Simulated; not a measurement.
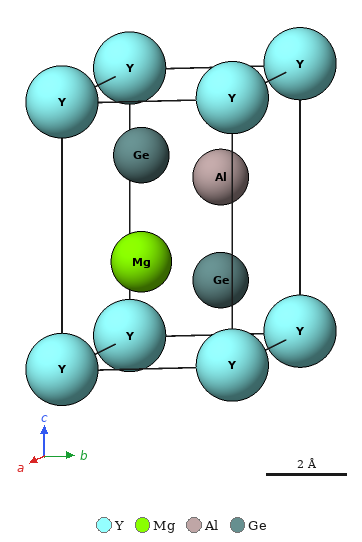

Figure 1. The structure (spheres-only view of the cell of the calculation, seen slightly off an axis).

## Run report: YMgAlGe2, single-point calculation

System: YMgAlGe2 (P3m1, 5 atoms in the cell).
Method: DFT r2SCAN, scalar-relativistic, plane waves, PAW, no spin polarisation.

The structure derives from a Materials Project entry. Figures and captions count atoms from 1; the log counts them from 0 in places.

**The program's output**
```
Engine: dft, aarch64-unknown-linux-gnu
Pseudopotentials: kind: paw
Pseudopotential: Y, paw, valence charge 11, recommended cutoff 500 eV (meta_gga), Y.paw
Pseudopotential: Mg, paw, valence charge 10, recommended cutoff 500 eV (meta_gga), Mg.paw
Pseudopotential: Al, paw, valence charge 3, recommended cutoff 500 eV (meta_gga), Al.paw
Pseudopotential: Ge, paw, valence charge 14, recommended cutoff 500 eV (meta_gga), Ge.paw
Functional definition: r2SCAN
  parameter k0 = 0.174
  parameter k1 = 0.065
  parameter a1 = 4.9479
  exchange = r2scan_x(k0 = k0, k1 = k1, a1 = a1)
  correlation = r2scan_c
Crystal: 5 atoms, lattice volume = 110.807 Å³
Basis set: ecut = 500 eV, 2791 PW (Γ), exchange–correlation on 128×128×216 points (64 copies of the dense FFT grid, shifted against one another)
Bands: 32, of which v1, the nominal top of the filled ones, is band 26 counted from 1 (25 counted from 0)
Symmetry: 6 space group operations
Space group: P3m1 (ITA 156), of the structure as read, at distance tolerance 4.8e-5 Å
k-points: 62 of 486 (time reversal used)
Non-local potential: Y, projectors of the file, l = 0: 3, l = 1: 2, l = 2: 2, l = 3: 1
Non-local potential: Mg, projectors of the file, l = 0: 3, l = 1: 2, l = 2: 1
Non-local potential: Al, projectors of the file, l = 0: 2, l = 1: 2, l = 2: 1
Non-local potential: Ge, projectors of the file, l = 0: 2, l = 1: 2, l = 2: 3, l = 3: 1
PAW form: soft (Blöchl's): semilocal exchange-correlation on the pseudo side does not see the compensation charge
PAW frozen core: Y, regenerated for the run's functional (the file was generated under x = pbe(κ = 0.804, μ = 0.2195149727645171), c = pbe(β = 0.06672455060314922))
PAW frozen core: Mg, regenerated for the run's functional (the file was generated under x = pbe(κ = 0.804, μ = 0.2195149727645171), c = pbe(β = 0.06672455060314922))
PAW frozen core: Al, regenerated for the run's functional (the file was generated under x = pbe(κ = 0.804, μ = 0.2195149727645171), c = pbe(β = 0.06672455060314922))
PAW frozen core: Ge, regenerated for the run's functional (the file was generated under x = pbe(κ = 0.804, μ = 0.2195149727645171), c = pbe(β = 0.06672455060314922))
PAW one-centre angular grid: Y, 590 points (default); XC on 160 Gauss nodes
PAW one-centre angular grid: Mg, 302 points (default); XC on 224 Gauss nodes
PAW one-centre angular grid: Al, 302 points (default); XC on 160 Gauss nodes
PAW one-centre angular grid: Ge, 590 points (default); XC on 160 Gauss nodes
Initial density: superposition of atomic densities (neutral atoms: chi_scale 0, normalization atom), corrected by the library's trained network
Initial wavefunctions: pseudopotential atomic-orbital guess
Functional: x = r2scan, c = r2scan; τ floored in thin density (d = 2e-4 eV/Å³)
SCF iter   1: F=—  HF=-14935.209651 eV  |F-HF|=—  |Δ(HF+E_count)|=         —  Δρ=7.34e-3  dr2=1.13e-1  dr2_τ=1.51e-2  ethr=1.77e-3  ⟨swp⟩=6.2  Hψ=8021  notcnv=0
preconditioner: auto → Kerker (q_TF=auto, 2.405 Å⁻¹)  [metal: Δε(μ)=0.048 eV  Ē_g=7.024 eV  σ=0.050 eV  W_gap=0.50  n_scr=22 (ndim 8)  ℏωp=14.1 eV  f_vac=0.006  D(μ)=0.89/eV (n_scr^D=2)]
SCF iter   2: F=—  HF=-14935.261480 eV  |F-HF|=—  |Δ(HF+E_count)|=   5.18e-2  Δρ=4.18e-3  dr2=4.68e-2  dr2_τ=3.50e-4  ethr=2.17e-4  ⟨swp⟩=2.0  Hψ=3992  notcnv=0  defer=91
SCF iter   3: F=—  HF=-14935.253979 eV  |F-HF|=—  |Δ(HF+E_count)|=   7.50e-3  Δρ=1.77e-3  dr2=8.69e-3  dr2_τ=1.87e-4  ethr=9.00e-5  ⟨swp⟩=2.3  Hψ=2686  notcnv=0  defer=91
SCF iter   4: F=—  HF=-14935.252757 eV  |F-HF|=—  |Δ(HF+E_count)|=   1.22e-3  Δρ=5.27e-4  dr2=8.43e-4  dr2_τ=1.21e-5  ethr=1.67e-5  ⟨swp⟩=3.0  Hψ=3402  notcnv=0  defer=91
SCF iter   5: F=—  HF=-14935.252797 eV  |F-HF|=—  |Δ(HF+E_count)|=   4.03e-5  Δρ=2.25e-4  dr2=3.14e-4  dr2_τ=2.87e-6  ethr=1.62e-6  ⟨swp⟩=2.3  Hψ=2353  notcnv=0  defer=91
SCF iter   6: F=—  HF=-14935.252761 eV  |F-HF|=—  |Δ(HF+E_count)|=   3.68e-5  Δρ=9.86e-5  dr2=4.04e-5  dr2_τ=3.19e-7  ethr=6.04e-7  ⟨swp⟩=2.0  Hψ=2264  notcnv=0  defer=91
SCF iter   7: F=—  HF=-14935.252758 eV  |F-HF|=—  |Δ(HF+E_count)|=   2.65e-6  Δρ=6.06e-5  dr2=5.85e-6  dr2_τ=9.69e-8  ethr=7.76e-8  ⟨swp⟩=2.0  Hψ=3280  notcnv=0  defer=91
SCF iter   8: F=—  HF=-14935.252755 eV  |F-HF|=—  |Δ(HF+E_count)|=   3.02e-6  Δρ=2.52e-5  dr2=1.03e-6  dr2_τ=1.76e-8  ethr=1.13e-8  ⟨swp⟩=2.0  Hψ=3196  notcnv=0  defer=91
SCF iter   9: F=-14935.252755 eV  HF=-14935.252755 eV  |F-HF|=6.65e-9  |Δ(HF+E_count)|=   3.32e-7  Δρ=5.55e-6  dr2=6.52e-8  dr2_τ=1.05e-9  ethr=1.92e-10  ⟨swp⟩=8.1  Hψ=9901  notcnv=0
SCF 1 converged in 9 iterations: F = -14935.252755 eV  dr2 = 6.52e-8
  greatest PAW one-centre occupation: 1.000 electrons in one spin orbital (limit 2), on the Mg atom at site 1 (counted from 0), in its partial waves of l = 0
```

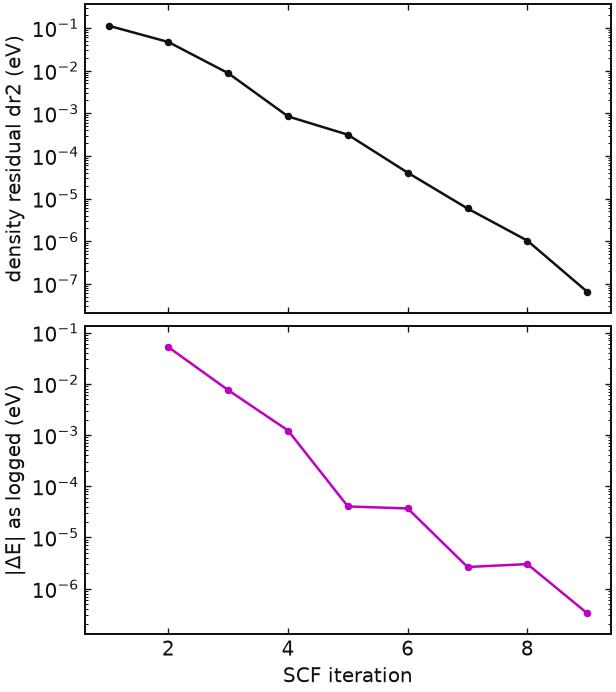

Figure 2. Convergence of the self-consistent field: density residual dr2 and size of the energy change against the SCF iteration. The residual falls at every step.

```
SCF converged after 9 iterations
Free energy (F): -14935.252755 eV
Harris-Foulkes:  -14935.252755 eV  (|F-HF|=6.65e-9)
Internal energy: -14935.251498 eV  (E = F + TS)
E sigma→0 (E₀):  -14935.252127 eV
Entropy (-TS):   -0.001257 eV (-0.251 meV/atom)
Fermi energy:    8.720285 eV
--- Per-component energies (eV) ---
  E_band       = -761.847258
  E_kinetic    = 625.407846
  E_local      = -7423.173310  (includes V_loc(G=0)·N_el)
  E_nonlocal   = 993.546870
  E_hartree    = 3097.355376
  E_xc         = -371.402535
  E_vxc        = -429.785417  (∫ρ·V_xc dr)
  E_paw        = -7678.017577  (= ΣΔE_a)
  E_vpaw       = -745.975773  (= ΣTr[D̂ρ^β])
  E_aug_tail   = 0.000031  (compensation charges beyond the density's cutoff)
  E_vtau       = 23.431190  (kinetic-family band-sum trace: ∫τ·v_τ [+ j·A + Jᵃ·Aᵃ] dr)
  E_ewald      = -4176.556398
  E_core_change = -2.411801  (= ΣΔE_core)
  E_smearing   = -0.001257  (= −TS)
  E_closure    = -0.000000  (closes the sum)
  Σ components = -14935.252755   (vs F -14935.252755, Δ=0.00e0)
--- Forces (eV/Å), atoms counted from 1 ---
  atom   1  Y      0.00000000    -0.00000000     0.05908603
  atom   2  Mg     0.00000000     0.00000000     0.04493384
  atom   3  Al     0.00000000    -0.00000000    -0.11555757
  atom   4  Ge     0.00000000    -0.00000000     0.12572686
  atom   5  Ge    -0.00000000     0.00000000    -0.11420008
  max |Σ_I F_I| component: 1.09e-5 eV/Å
--- Stress (GPa, compression-positive) ---
       -1.778496       0.000000      -0.000000
        0.000000      -1.778496      -0.000000
       -0.000000      -0.000000      -0.549522
  P = ⅓ Tr σ = -1.3688 GPa (-13.688 kbar)
--- Band table (eV; the first three rows and the last of 62) ---
  k-point 0: bands = ["-70.0003", "-35.9880", "-35.1091", "-35.1002", "-35.1002", "-16.0760", "-16.0760", "-16.0340", "-16.0315", "-16.0315", "-15.5506", "-15.5506", "-15.5325", "-15.4756", "-15.4756", "-15.3405", "-15.2104", "-15.2104", "-2.2731", "-0.1980", "3.3309", "6.8463", "6.8463", "8.9677", "8.9677", "9.2727", "9.3873", "10.0264", "10.0564", "10.0564", "10.9626", "10.9626"]
  k-point 1: bands = ["-70.0004", "-35.9880", "-35.1091", "-35.1002", "-35.1002", "-16.0760", "-16.0760", "-16.0340", "-16.0315", "-16.0315", "-15.5505", "-15.5505", "-15.5324", "-15.4756", "-15.4756", "-15.3407", "-15.2105", "-15.2105", "-2.2046", "-0.3929", "3.6704", "6.9056", "6.9056", "8.2852", "8.7022", "8.7022", "9.5118", "10.0697", "10.0697", "10.4888", "11.2475", "11.2475"]
  k-point 2: bands = ["-70.0003", "-35.9880", "-35.1091", "-35.1002", "-35.1002", "-16.0760", "-16.0760", "-16.0340", "-16.0315", "-16.0315", "-15.5504", "-15.5504", "-15.5322", "-15.4756", "-15.4756", "-15.3411", "-15.2105", "-15.2105", "-2.0275", "-0.7819", "4.5054", "6.9970", "7.0587", "7.0587", "8.2670", "8.2670", "9.5391", "9.9996", "9.9996", "10.8457", "11.9595", "11.9595"]
  k-point 61: bands = ["-70.0003", "-35.9833", "-35.1091", "-35.1007", "-35.1006", "-16.0731", "-16.0708", "-16.0374", "-16.0313", "-16.0291", "-15.5693", "-15.5505", "-15.5175", "-15.4756", "-15.4689", "-15.3202", "-15.2746", "-15.2680", "-0.3213", "0.0039", "2.8180", "4.6096", "4.7938", "5.7836", "6.7943", "7.1815", "9.8019", "10.5462", "11.1462", "12.4185", "12.4482", "13.1551"]
--- Bader charges: 5 sites ---
  site symbol  charge [e]  shift [e]
     0      Y      1.7245     0.0000
     1     Mg      1.5711     0.0004
     2     Al      1.4793     0.0045
     3     Ge     -2.4528     0.0019
     4     Ge     -2.3221     0.0030
  estimated error of the sums over rays = 6.4e-4 e
```

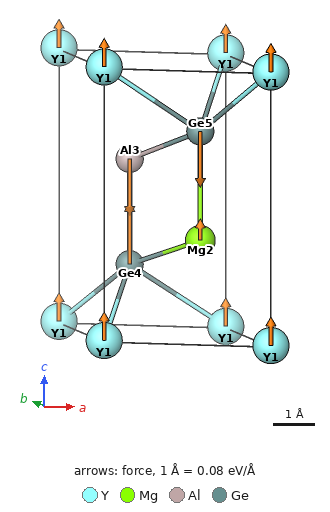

Figure 3. Forces on the atoms as orange arrows (ball-and-stick view of the cell of the calculation, seen slightly off an axis; atoms are numbered from 1 in the order of the input). The largest act on Ge4 (0.13 eV/Å); Al3 (0.12 eV/Å); Ge5 (0.11 eV/Å); Y1 (0.06 eV/Å), among others. The geometry is not a stationary point of this energy.

The run was set up as follows.

**Input**
```yaml
crystal:
  lattice:
    - [4.311361611, 0.0, 0.0]
    - [-2.1556808055, 3.73374868, 0.0]
    - [0.0, 0.0, 6.8834640027]
  atoms:
    - { symbol: "Y", position: [0.0, 0.0, 0.005874] }
    - { symbol: Mg, position: [0.66666667, 0.33333333, 0.360827] }
    - { symbol: Al, position: [0.33333333, 0.66666667, 0.629651] }
    - { symbol: Ge, position: [0.33333333, 0.66666667, 0.244373] }
    - { symbol: Ge, position: [0.66666667, 0.33333333, 0.759273] }
basis:
  ecutwfc: 500
  fft_grid_basis: typed
kpoints:
  mp_grid: { grid: [9, 9, 6] }
hamiltonian:
  xc: r2scan
  pseudopotentials: { kind: paw }
scf:
  occupations: { method: gaussian, width: 0.05 }
output:
  forces: true
  stress: true
  eigenvalues: true
  bader: true
  write_density: true
  volumetric_format: npy
  elf: true
```

Run as:
```bash
dft run input.yaml --threads 2 --pin off --max-ram 4096MiB --backend cpu --events-out ev --progress --plain --runs-dir out
```

**Results in brief**

```csv
quantity,value
outcome,converged
space group (tolerance 0.01 Å),P3m1 (156)
electrons treated,52
free energy,−14935.2528 eV
Fermi energy,8.720 eV
gap on the k-point mesh,none (metallic)
pressure,−1.37 GPa
largest force (length of the vector),0.126 eV/Å
hardware,"2 threads of Arm Neoverse N1, 98 GiB of memory available, shared host"
wall time,95 s (CPU time 3.1 min)
peak memory,0.66 GiB
```
